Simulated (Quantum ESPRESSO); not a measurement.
# RbBr (Fm-3m): phonons by level of theory, part 2 of 4

Aim: how far do the phonons of RbBr (Fm-3m) hang on the functional and the potentials?

Quantum ESPRESSO 7.5; DFT LDA, scalar-relativistic, plane waves, PseudoDojo norm-conserving pseudopotentials.

So far. Step 2 (A probe with smearing): A gap of 3.9 eV opens on this mesh, so the crystal is taken as an insulator; the start stands at -1.3 GPa. Step 4 (Ground state): The cell stands at -0.038 GPa, close enough for phonons.

The database entry behind the starting cell differs from later determinations by our own check (about 0.5 % short), so it need not match the best structure at ambient conditions.

## Step 5: Zone-centre response

At q = 0 one unit cell holds all displacements; symmetry groups them into irreducible representations that are solved one by one. The response to a field gives ε∞ and the Born charges, which polar modes need.

Input file ph.in:

```
phonons
 &inputph
    prefix='x',
    outdir='./tmp',
    fildyn='g.dyn',
    tr2_ph=1.0d-18,
    epsil=.true.,
 /
0.000000000000 0.000000000000 0.000000000000
```

Run with:

```console
$ OMP_NUM_THREADS=1 mpirun -n 4 ph.x -nk 4 -in ph.in > ph.out
```

Log:

```text
[banners, grids, parts of the stress and lines that vanish by symmetry left out]
[banner, memory and clock lines left out]
Program PHONON v.7.5

     ./tmp/x.save/

     IMPORTANT: XC functional enforced from input :
     Exchange-correlation= PW
                           (   1   4   0   0   0   0   0)
     Any further DFT definition will be discarded
     Please, verify this is what you really want

     G-vector sticks info

     Reading collected, re-writing distributed wavefunctions in ./tmp/

     Number and degeneracy of irreps per q-point
       N         xq(1)         xq(2)         xq(3)   N irreps
       1   0.000000000   0.000000000   0.000000000       2
        3   3

     Calculation of q =    0.0000000   0.0000000   0.0000000

     phonons

     bravais-lattice index     =            0
     lattice parameter (alat)  =       8.9085  a.u.
     unit-cell volume          =     499.9217 (a.u.)^3
     number of atoms/cell      =            2
     number of atomic types    =            2
     kinetic-energy cut-off    =      44.0000  Ry
     charge density cut-off    =     176.0000  Ry
     convergence threshold     =      1.0E-18
     beta                      =       0.7000
     number of iterations used =            4
     Exchange-correlation= PW
                           (   1   4   0   0   0   0   0)

     celldm(1)=    8.90852  celldm(2)=    0.00000  celldm(3)=    0.00000
     celldm(4)=    0.00000  celldm(5)=    0.00000  celldm(6)=    0.00000

     crystal axes: (cart. coord. in units of alat)
               a(1) = (  0.0000  0.7071  0.7071 )
               a(2) = (  0.7071  0.0000  0.7071 )
               a(3) = (  0.7071  0.7071  0.0000 )

     reciprocal axes: (cart. coord. in units 2 pi/alat)
               b(1) = ( -0.7071  0.7071  0.7071 )
               b(2) = (  0.7071 -0.7071  0.7071 )
               b(3) = (  0.7071  0.7071 -0.7071 )

     Atoms inside the unit cell:

     Cartesian axes

     site n.  atom      mass           positions (alat units)
        1  Rb     85.4678   tau(    1) = (    0.00000    0.00000    0.00000  )
        2  Br     79.9040   tau(    2) = (    0.70711    0.70711    0.70711  )

     Computing dynamical matrix for
                    q = (   0.0000000   0.0000000   0.0000000 )

     49 Sym.Ops. (with q -> -q+G )

     G cutoff =  353.8052  (  19747 G-vectors)     FFT grid: ( 40, 40, 40)
     number of k points=    16
                       cart. coord. in units 2pi/alat
        k(    1) = (   0.0000000   0.0000000   0.0000000), wk =   0.0092593
        k(    2) = (   0.1178511   0.1178511  -0.1178511), wk =   0.0740741
        k(    3) = (   0.2357023   0.2357023  -0.2357023), wk =   0.0740741
        [... further k-points left out ...]

     PseudoPot. # 1 for Rb read from file:
     ./pseudo/Rb.upf
     Pseudo is Norm-conserving + core correction, Zval =  9.0
     Using radial grid of 2226 points,  6 beta functions with:
                l(1) =   0
                l(2) =   0
                l(3) =   1
                l(4) =   1
                l(5) =   2
                l(6) =   2

     PseudoPot. # 2 for Br read from file:
     ./pseudo/Br.upf
     Pseudo is Norm-conserving + core correction, Zval =  7.0
     Using radial grid of 1084 points,  6 beta functions with:
                l(1) =   0
                l(2) =   0
                l(3) =   1
                l(4) =   1
                l(5) =   2
                l(6) =   2

     Mode symmetry, O_h (m-3m)  point group:

     Electric field:
     Dielectric constant
     Born effective charges as d Force / d E

     Atomic displacements:
     There are    2 irreducible representations

     Representation     1      3 modes -  To be done

     Representation     2      3 modes -  To be done

     Alpha used in Ewald sum =   1.7000

     Electric Fields Calculation

      iter #   1   av.it.:   5.9
      thresh= 1.000E-02 alpha_mix =  0.700 |ddv_scf|^2 =  1.731E-07

      iter #   2   av.it.:  10.7
      thresh= 4.161E-05 alpha_mix =  0.700 |ddv_scf|^2 =  1.585E-08

      iter #   3   av.it.:  10.6
      thresh= 1.259E-05 alpha_mix =  0.700 |ddv_scf|^2 =  1.605E-10

      iter #   4   av.it.:  10.8
      thresh= 1.267E-06 alpha_mix =  0.700 |ddv_scf|^2 =  1.828E-11

      iter #   5   av.it.:  10.3
      thresh= 4.275E-07 alpha_mix =  0.700 |ddv_scf|^2 =  2.856E-13

      iter #   6   av.it.:  10.3
      thresh= 5.344E-08 alpha_mix =  0.700 |ddv_scf|^2 =  3.809E-16

      iter #   7   av.it.:  10.5
      thresh= 1.952E-09 alpha_mix =  0.700 |ddv_scf|^2 =  1.682E-17

      iter #   8   av.it.:  10.6
      thresh= 4.102E-10 alpha_mix =  0.700 |ddv_scf|^2 =  8.556E-20

     End of electric fields calculation

          Dielectric constant in cartesian axis

          (       2.735011783      -0.000000000      -0.000000000 )
          (      -0.000000000       2.735011783      -0.000000000 )
          (      -0.000000000      -0.000000000       2.735011783 )

          Effective charges (d Force / dE) in cartesian axis without acoustic sum rule applied (asr)

           atom    1  Rb    Mean Z*:        1.14168
      Ex  (        1.14168       -0.00000       -0.00000 )
      Ey  (        0.00000        1.14168       -0.00000 )
      Ez  (       -0.00000       -0.00000        1.14168 )
           atom    2  Br    Mean Z*:       -1.14351
      Ex  (       -1.14351        0.00000        0.00000 )
      Ey  (        0.00000       -1.14351       -0.00000 )
      Ez  (        0.00000       -0.00000       -1.14351 )

          Effective charges Sum: Mean:       -0.00182
             -0.00182        0.00000       -0.00000
             -0.00000       -0.00182       -0.00000
             -0.00000       -0.00000       -0.00182

          Effective charges (d Force / dE) in cartesian axis with asr applied:
           atom    1  Rb    Mean Z*:        1.14259
      E*x (        1.14259       -0.00000       -0.00000 )
      E*y (       -0.00000        1.14259       -0.00000 )
      E*z (       -0.00000       -0.00000        1.14259 )
           atom    2  Br    Mean Z*:       -1.14259
      E*x (       -1.14259        0.00000        0.00000 )
      E*y (        0.00000       -1.14259        0.00000 )
      E*z (        0.00000        0.00000       -1.14259 )

     Representation #   1 modes #   1   2   3

     Self-consistent Calculation

      iter #   1   av.it.:   5.8
      thresh= 1.000E-02 alpha_mix =  0.700 |ddv_scf|^2 =  1.860E-07

      iter #   2   av.it.:  10.8
      thresh= 4.313E-05 alpha_mix =  0.700 |ddv_scf|^2 =  2.390E-08

      iter #   3   av.it.:  10.6
      thresh= 1.546E-05 alpha_mix =  0.700 |ddv_scf|^2 =  2.123E-10

      iter #   4   av.it.:  10.9
      thresh= 1.457E-06 alpha_mix =  0.700 |ddv_scf|^2 =  6.834E-12

      iter #   5   av.it.:  10.8
      thresh= 2.614E-07 alpha_mix =  0.700 |ddv_scf|^2 =  1.444E-13

      iter #   6   av.it.:  10.7
      thresh= 3.800E-08 alpha_mix =  0.700 |ddv_scf|^2 =  3.165E-16

[...]
End of self-consistent calculation

     Convergence has been achieved

     Representation #   2 modes #   4   5   6

     Self-consistent Calculation

[...]
iter #   2   av.it.:  10.9
      thresh= 6.163E-05 alpha_mix =  0.700 |ddv_scf|^2 =  4.690E-08

      iter #   3   av.it.:  10.9
      thresh= 2.166E-05 alpha_mix =  0.700 |ddv_scf|^2 =  4.496E-10

      iter #   4   av.it.:  11.0
      thresh= 2.120E-06 alpha_mix =  0.700 |ddv_scf|^2 =  1.493E-11

      iter #   5   av.it.:  11.1
      thresh= 3.864E-07 alpha_mix =  0.700 |ddv_scf|^2 =  2.046E-13

      iter #   6   av.it.:  10.8
      thresh= 4.523E-08 alpha_mix =  0.700 |ddv_scf|^2 =  5.107E-16

      iter #   7   av.it.:  10.7
      thresh= 2.260E-09 alpha_mix =  0.700 |ddv_scf|^2 =  2.022E-17

      iter #   8   av.it.:  11.1
      thresh= 4.497E-10 alpha_mix =  0.700 |ddv_scf|^2 =  6.320E-20

     End of self-consistent calculation

     Convergence has been achieved

     Number of q in the star =    1
     List of q in the star:
          1   0.000000000   0.000000000   0.000000000

          Dielectric constant in cartesian axis

          (       2.735011783      -0.000000000      -0.000000000 )
          (      -0.000000000       2.735011783      -0.000000000 )
          (      -0.000000000      -0.000000000       2.735011783 )

          Effective charges (d Force / dE) in cartesian axis without acoustic sum rule applied (asr)

           atom    1  Rb    Mean Z*:        1.14168
      Ex  (        1.14168       -0.00000       -0.00000 )
      Ey  (        0.00000        1.14168       -0.00000 )
      Ez  (       -0.00000       -0.00000        1.14168 )
           atom    2  Br    Mean Z*:       -1.14351
      Ex  (       -1.14351        0.00000        0.00000 )
      Ey  (        0.00000       -1.14351       -0.00000 )
      Ez  (        0.00000       -0.00000       -1.14351 )

          Effective charges Sum: Mean:       -0.00182
             -0.00182        0.00000       -0.00000
             -0.00000       -0.00182       -0.00000
             -0.00000       -0.00000       -0.00182

          Effective charges (d Force / dE) in cartesian axis with asr applied:
           atom    1  Rb    Mean Z*:        1.14259
      E*x (        1.14259       -0.00000       -0.00000 )
      E*y (       -0.00000        1.14259       -0.00000 )
      E*z (       -0.00000       -0.00000        1.14259 )
           atom    2  Br    Mean Z*:       -1.14259
      E*x (       -1.14259        0.00000        0.00000 )
      E*y (        0.00000       -1.14259        0.00000 )
      E*z (        0.00000        0.00000       -1.14259 )

     Diagonalizing the dynamical matrix

     q = (    0.000000000   0.000000000   0.000000000 )

 **************************************************************************
     freq (    1) =      -0.010907 [THz] =      -0.363831 [cm-1]
     freq (    2) =      -0.010907 [THz] =      -0.363831 [cm-1]
     freq (    3) =      -0.010907 [THz] =      -0.363831 [cm-1]
     freq (    4) =       2.983772 [THz] =      99.527915 [cm-1]
     freq (    5) =       2.983772 [THz] =      99.527915 [cm-1]
     freq (    6) =       2.983772 [THz] =      99.527915 [cm-1]
 **************************************************************************

     Mode symmetry, O_h (m-3m)  point group:

     freq (   1-   3) =         -0.4  [cm-1]   --> T_1u G_15  G_4- I
     freq (   4-   6) =         99.5  [cm-1]   --> T_1u G_15  G_4- I
```

It took 57 s on 4 MPI ranks of Intel Xeon at 2.70GHz, shared host.

This step gave:

* miss of the charge sum rule: 0.001830 e
* largest acoustic frequency at the zone centre before the sum rule: -0.36 cm⁻¹
* highest optical zone-centre mode (no LO-TO term): 99.53 cm⁻¹
* lowest optical zone-centre mode: 99.53 cm⁻¹
* mean high-frequency dielectric constant: 2.735
* largest Born charge in size (third of the trace): 1.143 e

Born charge (rows field, columns displacement), before the sum rule (e), principal values of the symmetric part by kind of site:

```csv
atom,atoms with these values,low,middle,high,mean
Rb1,1,1.14,1.14,1.14,1.14
Br2,1,-1.14,-1.14,-1.14,-1.14
```

In full for Rb1:

```
1.14 0.00 0.00
0.00 1.14 0.00
0.00 0.00 1.14
```

High-frequency dielectric tensor:

```
2.73 0.00 0.00
0.00 2.73 0.00
0.00 0.00 2.73
```

The acoustic modes at Γ come out as far as 0.4 cm⁻¹ from zero, where they should vanish, a small numerical error; the Born charges miss their sum rule by 0.0018 e, which is good.

## Step 6: Zone-centre analysis

A rigid shift of the crystal must cost nothing, but grids and finite bases break this; the acoustic sum rule is imposed before the matrix is diagonalised again. With Born charges the intensities follow, and the static dielectric tensor.

Input file dynmat.in:

```
 &input
    fildyn='g.dyn',
    asr='simple',
    fileig='dynmat.eig',
    lperm=.true.,
 /
```

Run with:

```console
$ dynmat.x -in dynmat.in > dynmat.out
```

Log:

```text
[banner, memory and clock lines left out]
Program DYNMAT v.7.5

     Reading Dynamical Matrix from file g.dyn
     ...Force constants read
     ...epsilon and Z* read
     A direction for q was not specified:TO-LO splitting will be absent

     Polarizability (A^3 units)
     multiply by 0.633578 for Clausius-Mossotti correction
        10.228170   -0.000000   -0.000000
        -0.000000   10.228170   -0.000000
        -0.000000   -0.000000   10.228170

     IR activities are in (D/A)^2/amu units

# mode   [cm-1]    [THz]      IR
    1      0.00    0.0000    0.0000
    2      0.00    0.0000    0.0000
    3      0.00    0.0000    0.0000
    4     99.53    2.9838    0.7294
    5     99.53    2.9838    0.7294
    6     99.53    2.9838    0.7294

Electronic dielectric permittivity tensor (relative, adimensional)
         2.735012   -0.000000   -0.000000
        -0.000000    2.735012   -0.000000
        -0.000000   -0.000000    2.735012

 ... with zone-center polar mode contributions
         4.854820    0.000000    0.000000
         0.000000    4.854820    0.000000
         0.000000    0.000000    4.854820
```

Run time: 0.73 s. Hardware: 1 thread.

Read from the output:

* mean static dielectric constant: 4.855

Unit eigenvectors of the mass-weighted matrix after the sum rule; no LO-TO term. The modes at Γ (shares of kinetic energy by element, %):

```csv
mode,frequency (cm⁻¹),symmetry,Rb %,Br %
1,0.0,acoustic,52,48
2,0.0,acoustic,52,48
3,0.0,acoustic,52,48
4,99.5,T1u,48,52
5,99.5,T1u,48,52
6,99.5,T1u,48,52
```

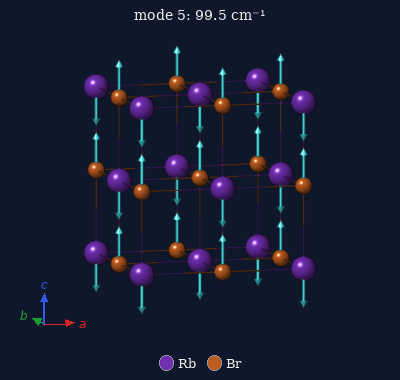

Displacement patterns of mode 5 at Γ; arrows are exaggerated. Some periodic images of atoms are drawn too.

Degenerate modes summed, no LO-TO term. Lines of the infrared spectrum (strongest = 100):

```csv
position (cm⁻¹),lines merged,label,"IR intensity, relative"
100,3,T1u,100
```

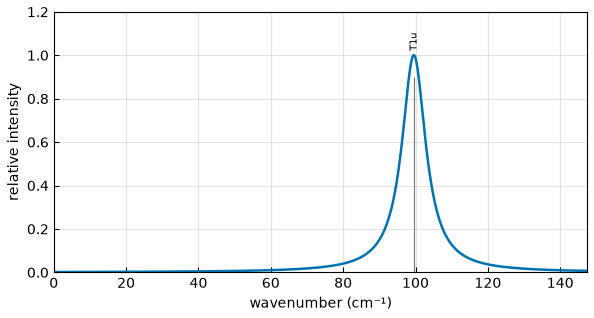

The infrared spectrum, broadened with Lorentzians of width 8 cm⁻¹; bars mark the lines.

Static dielectric tensor (ions relaxed, fixed cell):

```
4.85 0.00 0.00
0.00 4.85 0.00
0.00 0.00 4.85
```

The rule moves no optical mode by more than 0.1 cm⁻¹.

## Step 7: The LO-TO splitting (1 0 0)

A longitudinal polar mode sets up a macroscopic field that stiffens it; the term hangs on the direction from which q goes to zero.

Input file dynmat.in:

```
 &input
    fildyn='g.dyn',
    asr='simple',
    fileig='dynmat.eig',
    q(1)=1.0,
    q(2)=0.0,
    q(3)=0.0,
 /
```

Run with:

```console
$ dynmat.x -in dynmat.in > dynmat.out
```

Log:

```text
[banner, memory and clock lines left out]
Program DYNMAT v.7.5

     Reading Dynamical Matrix from file g.dyn
     ...Force constants read
     ...epsilon and Z* read

     Polarizability (A^3 units)
     multiply by 0.633578 for Clausius-Mossotti correction
        10.228170   -0.000000   -0.000000
        -0.000000   10.228170   -0.000000
        -0.000000   -0.000000   10.228170

     IR activities are in (D/A)^2/amu units

# mode   [cm-1]    [THz]      IR
    1      0.00    0.0000    0.0000
    2      0.00    0.0000    0.0000
    3      0.00    0.0000    0.0000
    4     99.53    2.9838    0.7294
    5     99.53    2.9838    0.7294
    6    132.60    3.9753    0.7294
```

Elapsed: 0.72 s, on 1 thread.

This step gave:

- highest mode moved by the LO-TO term: 132.6 cm⁻¹

Zone-centre frequencies as printed; negative means imaginary. Modes:

```csv
mode,frequency (cm⁻¹)
1,0
2,0
3,0
4,99.53
5,99.53
6,132.6
```

The field moves one mode, from 100 to 133 cm⁻¹; the others stay.

## Step 8: Relaxing the cell and atoms, PBE, PseudoDojo NC

Each level has its own equilibrium cell, and frequencies belong to that cell.

The potential files change with the level, under the same file names as before.

This step: DFT PBE, scalar-relativistic, plane waves, PseudoDojo norm-conserving pseudopotentials (Quantum ESPRESSO 7.5).

Input file relax.in:

```
 &control
    calculation='vc-relax',
    prefix='x',
    outdir='./tmp',
    pseudo_dir='./pseudo',
    tprnfor=.true.,
    tstress=.true.,
    forc_conv_thr=2.0d-05,
    etot_conv_thr=1.0d-07,
    nstep=40,
 /
 &system
    ibrav=0,
    nat=2,
    ntyp=2,
    ecutwfc=55,
    occupations='fixed',
    nbnd=10,
 /
 &electrons
    conv_thr=1.0d-11,
    mixing_beta=0.7,
    electron_maxstep=100,
 /
 &ions
 /
 &cell
    press_conv_thr=0.2,
 /
ATOMIC_SPECIES
 Rb     85.4678  Rb.upf
 Br     79.9040  Br.upf
CELL_PARAMETERS angstrom
     0.000000000    3.333433427    3.333433427
     3.333433427    0.000000000    3.333433427
     3.333433427    3.333433427    0.000000000
ATOMIC_POSITIONS crystal
 Rb     0.000000000   0.000000000   0.000000000
 Br     0.500000000   0.500000000   0.500000000
K_POINTS automatic
 6 6 6 0 0 0
```

Run with:

```console
$ OMP_NUM_THREADS=1 mpirun -n 4 pw.x -nk 4 -in relax.in > relax.out
```

Log:

```text
[banners, grids, parts of the stress and lines that vanish by symmetry left out]
[banner, memory and clock lines left out]
Program PWSCF v.7.5

[...]
kinetic-energy cutoff     =      55.0000  Ry
     charge density cutoff     =     220.0000  Ry
     scf convergence threshold =      1.0E-11
[...]
energy convergence thresh.=      1.0E-07
     force convergence thresh. =      2.0E-05
     press convergence thresh. =      2.0E-01
     Exchange-correlation= PBE
                           (   1   4   3   4   0   0   0)
[...]
48 Sym. Ops., with inversion, found
[...]
number of k points=    16
[...]
End of self-consistent calculation
[...]
highest occupied, lowest unoccupied level (ev):     1.8658    6.4536
!    total energy              =     -85.72755533 Ry
[...]
convergence has been achieved in  10 iterations
[...]
charge density cutoff     =     220.0000  Ry
     scf convergence threshold =      1.0E-13
[...]
press convergence thresh. =      2.0E-01
     Exchange-correlation= PBE
                           (   1   4   3   4   0   0   0)
[...]
48 Sym. Ops., with inversion, found
[...]
number of k points=    16
[...]
c_bands:  1 eigenvalues not converged
     c_bands:  1 eigenvalues not converged
[...]
End of self-consistent calculation
[...]
highest occupied, lowest unoccupied level (ev):     0.8149    5.0090
!    total energy              =     -85.73395520 Ry
[...]
convergence has been achieved in  11 iterations
[...]
atom    1 type  1   force =     0.00000000    0.00000000   -0.00000000
     atom    2 type  2   force =    -0.00000000   -0.00000000    0.00000000
     Total force =     0.000000     Total SCF correction =     0.000000
[...]
total   stress  (Ry/bohr**3)                   (kbar)     P=        0.00
[...]
XML data file, charge density, pseudopotentials, collected wavefunctions
```

The job ended after 38 s (4 MPI ranks).

Step by step:

```csv
step,energy less that of the first step (eV),largest force (eV/Å),pressure (GPa),volume (Å³)
1,0.0000,0.0000,2.65,74.08
2,-0.0156,0.0000,2.34,75.09
3,-0.0308,0.0000,2.01,76.20
4,-0.0497,0.0000,1.57,77.90
5,-0.0702,0.0000,0.99,80.49
6,-0.0854,0.0000,0.27,84.48
7,-0.0869,0.0000,0.03,86.07
8,-0.0869,0.0000,0.00,86.29
9,-0.0869,0.0000,0.00,86.30
10,-0.0871,0.0000,0.00,86.30
```

```csv
"conventional cell, symmetrised",before,after,change
a (Å),6.667,7.015,+5.2 %
b (Å),6.667,7.015,+5.2 %
c (Å),6.667,7.015,+5.2 %
volume (Å³/atom),37.04,43.15,+16.5 %
```

Final coordinates:

```cif
data_structure
_symmetry_space_group_name_H-M 'P 1'
_symmetry_Int_Tables_number 1
_cell_length_a 4.9603
_cell_length_b 4.9603
_cell_length_c 4.9603
_cell_angle_alpha 60.000
_cell_angle_beta 60.000
_cell_angle_gamma 60.000
_cell_volume 86.30
loop_
_atom_site_label
_atom_site_type_symbol
_atom_site_fract_x
_atom_site_fract_y
_atom_site_fract_z
_atom_site_occupancy
Rb1 Rb 0.00000 0.00000 0.00000 1
Br2 Br 0.50000 0.50000 0.50000 1
```

Numbers from this step:

```
volume per atom   : 43.15 Å³
pressure          : 0 GPa
gap on the k-mesh : 4.194 eV
```

The volume changes by +16.5 % from the cell with which this run began.

[end of part 2 of 4]

[Host names and launcher messages were left out of these logs when they were recorded.]

[Logs are printed without paths, hosts, clocks, repeated set-up lines and the standing remarks that a program may print on its own settings, such as how far it seeks lower states.]

[Hosts, paths, dates, database ids (printed as entryN), source tags and the programs' standing remarks are cut or masked in the printed files.]
